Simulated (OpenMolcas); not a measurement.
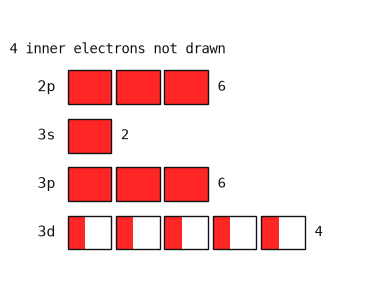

The outer shells of the leading configuration of the lowest level: a box for each of the 2l + 1 orbitals, shaded by the share of the shell that is filled, with the electron count at the right.

## Cr²⁺: multiconfigurational calculation (part 1 of 2)

System: Cr²⁺, among 6 point charges of −1.5 e at 2.1 Å, tetragonal octahedron (D4h), axial distortion 0.92, whose field is part of the energies.
Method: state-averaged CASSCF, active space 4 electrons in the shell 3d, basis ANO-RCC-VDZP, DKH2 scalar Hamiltonian, spin-orbit coupling by RASSI with atomic mean-field integrals (OpenMolcas).

Input:
```
&GATEWAY
Coord
1

Cr 0.0 0.0 0.0
Basis=ANO-RCC-VDZP
Group=XYZ
NoMove
AngMom=0.0 0.0 0.0
AMFI
XField
3 Angstrom 0
2.100000 0.000000 0.000000 -1.500000
0.000000 2.100000 0.000000 -1.500000
0.000000 0.000000 1.932000 -1.500000
&SEWARD
&RASSCF
FileOrb=start.orb
Symmetry=1
Spin=5
nActEl=4 0 0
Inactive=3 6
Ras2=5 0
CIRoot=5 5 1
SDav=5
CIMx=300
Iter=120 100
PrWF=0.3
OrbListing=Nothing
MaxOrb=0
>>> COPY $Project.JobIph JOB001
&RASSCF
FileOrb=start.orb
Symmetry=1
Spin=3
nActEl=4 0 0
Inactive=3 6
Ras2=5 0
CIRoot=45 45 1
SDav=45
CIMx=300
Iter=120 100
PrWF=0.3
OrbListing=Nothing
MaxOrb=0
>>> COPY $Project.JobIph JOB002
&RASSCF
FileOrb=start.orb
Symmetry=1
Spin=1
nActEl=4 0 0
Inactive=3 6
Ras2=5 0
CIRoot=50 50 1
SDav=50
CIMx=300
Iter=120 100
PrWF=0.3
OrbListing=Nothing
MaxOrb=0
>>> COPY $Project.JobIph JOB003
&RASSI
NrOfJobIphs=3 5 45 50
1 2 3 4 5
1 2 3 4 5 6 7 8 9 10 11 12 13 14 15 16 17 18 19 20 21 22 23 24 25 26 27
28 29 30 31 32 33 34 35 36 37 38 39 40 41 42 43 44 45
1 2 3 4 5 6 7 8 9 10 11 12 13 14 15 16 17 18 19 20 21 22 23 24 25 26 27
28 29 30 31 32 33 34 35 36 37 38 39 40 41 42 43 44 45 46 47 48 49 50
IphNames
JOB001
JOB002
JOB003
EJob
SpinOrbit
DIPRint=1.0
SOCoupling=1000.0
Subsets=2
Property=9
'ANGMOM' 1 'ANGMOM' 2 'ANGMOM' 3 'MLTPL  1' 1 'MLTPL  1' 2 'MLTPL  1' 3
'AMFI' 1 'AMFI' 2 'AMFI' 3
SOProperty=3
'ANGMOM' 1 'ANGMOM' 2 'ANGMOM' 3
```

The file start.orb holds starting orbitals from an earlier step. A driver script formed the levels outside the program, from RASSI's spin-orbit matrix and the active-space energies, averaged over the components of each term or state.

Run as:
```bash
OMP_NUM_THREADS=1 MOLCAS_MEM=1689 MOLCAS_PROJECT=a pymolcas a.inp > a.log  # once for each step of the input, in one work folder
```

Log (extracts):
```
--- SEWARD ---
Basis set label: CR.ANO-RCC...5S4P2D1F.

      Electronic valence basis set:
      ------------------
      Associated Effective Charge  24.000000 au
      Associated Actual Charge     24.000000 au
      Nuclear Model: Point charge

      Shell  nPrim  nBasis  Cartesian Spherical Contaminant
         s      21       5        X
         p      15       4        X
         d      10       2                 X
         f       6       1                 X
                  Relativistic Douglas-Kroll-Hess integrals:
                    - DKH order of Hamiltonian: 2
                    - DKH order of Properties : 0
                  Atomic mean-field integrals
--- RASSCF ---
Wave function specifications:
      -----------------------------

      Number of closed shell electrons          18
      Number of electrons in active shells       4
      Max number of holes in RAS1 space          0
      Max nr of electrons in RAS3 space          0
      Number of inactive orbitals                9
      Number of active orbitals                  5
      Number of secondary orbitals              20
      Spin quantum number                      2.0
      State symmetry                             1
Orbital specifications:
      -----------------------

      Symmetry species                           1   2
                                                ag  au
      Frozen orbitals                            0   0
      Inactive orbitals                          3   6
      Active orbitals                            5   0
      RAS1 orbitals                              0   0
      RAS2 orbitals                              5   0
      RAS3 orbitals                              0   0
      Secondary orbitals                         7  13
      Deleted orbitals                           0   0
      Number of basis functions                 15  19
      Number of CSFs                             5
      Number of root(s) required                 5
      Iter CI   SX   CI       RASSCF       Energy    max ROT     max BLB   max BLB  Level Ln srch  Step   QN
          iter iter root      energy       change     param      element    value   shift minimum  type update
 Nr of preliminary CI iterations:   1
      Total energies have been shifted. Add                -1000.00 au
        1   1    7    0   -53.46713163    0.00E+00  -1.24E-01*   6  12 2 -1.75E-01*  0.37   0.00    SX    NO
        2   1    7    0   -53.52438678   -5.73E-02*  3.19E-02    5  11 2  1.36E-01*  0.54   0.00    SX    NO
        3   1    7    0   -53.53306549   -8.68E-03* -1.70E-02    6  12 2 -3.13E-02*  0.47   0.00    SX    NO
        4   1    7    0   -53.53417364   -1.11E-03*  5.82E-03    5  11 2  1.73E-02*  0.50   0.00    SX    NO
        5   1    6    0   -53.53435306   -1.79E-04* -2.49E-03    6  12 2 -5.31E-03*  0.49   0.77    QN   YES
        6   1    5    0   -53.53438576   -3.27E-05*  3.10E-03    6   9 1  9.24E-04*  0.49   1.24    QN   YES
        7   1    5    0   -53.53439109   -5.33E-06*  1.54E-03    6   9 1  4.52E-04*  0.49   1.50    LS   YES
        8   1    5    0   -53.53439175   -6.61E-07* -8.46E-04    4  10 2  5.30E-04*  0.49   1.00    QN   YES
        9   1    5    0   -53.53439248   -7.27E-07* -4.62E-04    6  13 1 -2.33E-04*  0.49   1.55    LS   YES
       10   1    4    0   -53.53439258   -1.04E-07*  8.08E-05    4  10 2 -1.51E-04*  0.49   1.00    QN   YES
       11   1    4    0   -53.53439262   -3.65E-08*  4.30E-05    5  11 2 -3.99E-05   0.49   1.49    QN   YES
       12   1    3    0   -53.53439262   -4.62E-09   2.29E-06    5  11 2  4.67E-06   0.49   1.01    QN   YES
      Convergence after 12 iterations
       13   1    3    0   -53.53439262   -3.21E-11   2.29E-06    6  12 2  1.80E-06   0.49   1.01    QN   YES
      Natural orbitals and occupation numbers for root  1
      sym 1:   1.000000   1.000000   0.000000   1.000000   1.000000
      Natural orbitals and occupation numbers for root  2
      sym 1:   1.000000   1.000000   1.000000   1.000000   0.000000
      Natural orbitals and occupation numbers for root  3
      sym 1:   1.000000   0.000000   1.000000   1.000000   1.000000
::    RASSCF root number  1 Total energy:  -1053.55551967
::    RASSCF root number  2 Total energy:  -1053.54133518
::    RASSCF root number  3 Total energy:  -1053.52764074
::    RASSCF root number  4 Total energy:  -1053.52764074
::    RASSCF root number  5 Total energy:  -1053.51982677
--- RASSCF ---
Wave function specifications:
      -----------------------------

      Number of closed shell electrons          18
      Number of electrons in active shells       4
      Max number of holes in RAS1 space          0
      Max nr of electrons in RAS3 space          0
      Number of inactive orbitals                9
      Number of active orbitals                  5
      Number of secondary orbitals              20
      Spin quantum number                      1.0
      State symmetry                             1
Orbital specifications:
      -----------------------

      Symmetry species                           1   2
                                                ag  au
      Frozen orbitals                            0   0
      Inactive orbitals                          3   6
      Active orbitals                            5   0
      RAS1 orbitals                              0   0
      RAS2 orbitals                              5   0
      RAS3 orbitals                              0   0
      Secondary orbitals                         7  13
      Deleted orbitals                           0   0
      Number of basis functions                 15  19
      Number of CSFs                            45
      Number of root(s) required                45
      Iter CI   SX   CI       RASSCF       Energy    max ROT     max BLB   max BLB  Level Ln srch  Step   QN
          iter iter root      energy       change     param      element    value   shift minimum  type update
 Nr of preliminary CI iterations:   1
      Total energies have been shifted. Add                -1000.00 au
        1   1    5    0   -53.39894640    0.00E+00   1.51E-02    6  13 1 -1.96E-02*  0.48   0.00    SX    NO
        2   1    6    0   -53.40017491   -1.23E-03*  2.78E-03    4  11 2 -1.83E-02*  0.46   0.00    SX    NO
        3   1    6    0   -53.40033216   -1.57E-04*  2.70E-03    6  13 1 -2.59E-03*  0.47   0.00    SX    NO
        4   1    6    0   -53.40035648   -2.43E-05*  1.60E-03    6  12 2 -2.55E-03*  0.46   0.00    SX    NO
        5   1    6    0   -53.40036149   -5.01E-06*  1.57E-03    6   9 1  5.11E-04*  0.46   0.96    QN   YES
        6   1    5    0   -53.40036326   -1.77E-06*  1.67E-03    6   9 1  3.25E-04*  0.46   2.07    LS   YES
        7   1    5    0   -53.40036390   -6.45E-07*  6.30E-04    8  15 1  1.86E-04*  0.46   1.00    QN   YES
        8   1    5    0   -53.40036418   -2.77E-07*  5.19E-04    3  10 1  1.17E-04*  0.46   1.83    LS   YES
        9   1    4    0   -53.40036425   -7.10E-08*  3.08E-05    5  10 2  7.51E-05   0.46   1.00    QN   YES
       10   1    3    0   -53.40036425   -4.41E-09  -1.86E-06    5   7 2 -5.59E-06   0.46   1.05    QN   YES
      Convergence after 10 iterations
       11   1    3    0   -53.40036425   -3.41E-11  -1.86E-06    6  12 2 -1.08E-06   0.46   1.05    QN   YES
      Natural orbitals and occupation numbers for root  1
      sym 1:   0.999998   1.846923   0.089310   0.999998   0.063771
      Natural orbitals and occupation numbers for root  2
      sym 1:   1.024629   1.752157   0.036933   0.971218   0.215063
      Natural orbitals and occupation numbers for root  3
      sym 1:   0.215063   0.971218   0.036933   1.752157   1.024629
::    RASSCF root number  1 Total energy:  -1053.47926460
::    RASSCF root number  2 Total energy:  -1053.47417467
::    RASSCF root number  3 Total energy:  -1053.47417467
::    RASSCF root number  4 Total energy:  -1053.46337307
::    RASSCF root number  5 Total energy:  -1053.45737291
::    RASSCF root number  6 Total energy:  -1053.45697359
::    RASSCF root number  7 Total energy:  -1053.45697359
::    RASSCF root number  8 Total energy:  -1053.45628184
::    RASSCF root number  9 Total energy:  -1053.45342281
::    RASSCF root number 10 Total energy:  -1053.45207839
::    RASSCF root number 11 Total energy:  -1053.45207839
::    RASSCF root number 12 Total energy:  -1053.44549247
::    RASSCF root number 13 Total energy:  -1053.44122050
::    RASSCF root number 14 Total energy:  -1053.43644975
::    RASSCF root number 15 Total energy:  -1053.43644975
::    RASSCF root number 16 Total energy:  -1053.43405607
::    RASSCF root number 17 Total energy:  -1053.43183339
::    RASSCF root number 18 Total energy:  -1053.43183339
::    RASSCF root number 19 Total energy:  -1053.42799492
::    RASSCF root number 20 Total energy:  -1053.42682606
::    RASSCF root number 21 Total energy:  -1053.42558792
::    RASSCF root number 22 Total energy:  -1053.42404599
::    RASSCF root number 23 Total energy:  -1053.42135797
::    RASSCF root number 24 Total energy:  -1053.42135797
::    RASSCF root number 25 Total energy:  -1053.41096033
::    RASSCF root number 26 Total energy:  -1053.41096033
::    RASSCF root number 27 Total energy:  -1053.40782378
::    RASSCF root number 28 Total energy:  -1053.40328720
::    RASSCF root number 29 Total energy:  -1053.40328720
::    RASSCF root number 30 Total energy:  -1053.40282864
--- RASSCF ---
Wave function specifications:
      -----------------------------

      Number of closed shell electrons          18
      Number of electrons in active shells       4
      Max number of holes in RAS1 space          0
      Max nr of electrons in RAS3 space          0
      Number of inactive orbitals                9
      Number of active orbitals                  5
      Number of secondary orbitals              20
      Spin quantum number                      0.0
      State symmetry                             1
Orbital specifications:
      -----------------------

      Symmetry species                           1   2
                                                ag  au
      Frozen orbitals                            0   0
      Inactive orbitals                          3   6
      Active orbitals                            5   0
      RAS1 orbitals                              0   0
      RAS2 orbitals                              5   0
      RAS3 orbitals                              0   0
      Secondary orbitals                         7  13
      Deleted orbitals                           0   0
      Number of basis functions                 15  19
      Number of CSFs                            50
      Number of root(s) required                50
      Iter CI   SX   CI       RASSCF       Energy    max ROT     max BLB   max BLB  Level Ln srch  Step   QN
          iter iter root      energy       change     param      element    value   shift minimum  type update
 Nr of preliminary CI iterations:   1
      Total energies have been shifted. Add                -1000.00 au
        1   1    5    0   -53.33405365    0.00E+00   6.19E-03    6  13 1 -8.01E-03*  0.46   0.00    SX    NO
        2   1    6    0   -53.33435114   -2.97E-04*  1.60E-03    5  10 2 -9.21E-03*  0.45   0.00    SX    NO
        3   1    6    0   -53.33439168   -4.05E-05* -1.60E-03    5  10 2  1.18E-03*  0.45   0.00    SX    NO
        4   1    6    0   -53.33439911   -7.43E-06*  1.02E-03    6  12 2 -1.37E-03*  0.45   0.00    SX    NO
        5   1    5    0   -53.33440117   -2.06E-06*  1.26E-03    6   9 1  3.36E-04*  0.45   1.06    QN   YES
        6   1    5    0   -53.33440227   -1.10E-06*  1.71E-03    4  11 2  3.31E-04*  0.45   2.36    LS   YES
        7   1    5    0   -53.33440282   -5.50E-07*  2.17E-04    4  11 2  3.66E-04*  0.45   1.00    QN   YES
        8   1    5    0   -53.33440296   -1.39E-07*  1.27E-04    3  10 1  1.06E-04*  0.45   1.59    LS   YES
        9   1    4    0   -53.33440298   -2.20E-08* -3.58E-05    6  12 2 -5.62E-05   0.45   1.00    QN   YES
       10   1    3    0   -53.33440299   -2.93E-09  -2.50E-06    6  12 2 -5.36E-06   0.45   1.07    QN   YES
      Convergence after 10 iterations
       11   1    3    0   -53.33440299   -1.77E-11  -2.50E-06    4   8 2 -5.03E-07   0.45   1.07    QN   YES
      Natural orbitals and occupation numbers for root  1
      sym 1:   1.719766   0.995321   0.090125   0.995321   0.199468
      Natural orbitals and occupation numbers for root  2
      sym 1:   1.557747   0.999805   0.071336   0.999805   0.371307
      Natural orbitals and occupation numbers for root  3
      sym 1:   0.173351   1.745762   0.093508   1.059196   0.928183
::    RASSCF root number  1 Total energy:  -1053.43612345
::    RASSCF root number  2 Total energy:  -1053.43358897
::    RASSCF root number  3 Total energy:  -1053.43045313
::    RASSCF root number  4 Total energy:  -1053.43045313
::    RASSCF root number  5 Total energy:  -1053.42728452
::    RASSCF root number  6 Total energy:  -1053.41819911
::    RASSCF root number  7 Total energy:  -1053.41650480
::    RASSCF root number  8 Total energy:  -1053.41483248
::    RASSCF root number  9 Total energy:  -1053.41209969
::    RASSCF root number 10 Total energy:  -1053.41209969
::    RASSCF root number 11 Total energy:  -1053.41005240
::    RASSCF root number 12 Total energy:  -1053.41005240
::    RASSCF root number 13 Total energy:  -1053.40808232
::    RASSCF root number 14 Total energy:  -1053.39418572
::    RASSCF root number 15 Total energy:  -1053.39278468
::    RASSCF root number 16 Total energy:  -1053.39278468
::    RASSCF root number 17 Total energy:  -1053.39075513
::    RASSCF root number 18 Total energy:  -1053.39040959
::    RASSCF root number 19 Total energy:  -1053.38179407
::    RASSCF root number 20 Total energy:  -1053.37884703
::    RASSCF root number 21 Total energy:  -1053.36984799
::    RASSCF root number 22 Total energy:  -1053.36984799
::    RASSCF root number 23 Total energy:  -1053.36978632
::    RASSCF root number 24 Total energy:  -1053.36559727
::    RASSCF root number 25 Total energy:  -1053.35498981
::    RASSCF root number 26 Total energy:  -1053.35252423
::    RASSCF root number 27 Total energy:  -1053.35252423
::    RASSCF root number 28 Total energy:  -1053.34629206
::    RASSCF root number 29 Total energy:  -1053.34629206
::    RASSCF root number 30 Total energy:  -1053.34375155
```

(Continued in part 2.) Outcome of the run: converged.

Run time: the OpenMolcas run behind this took 21 s on one thread (processor not recorded).
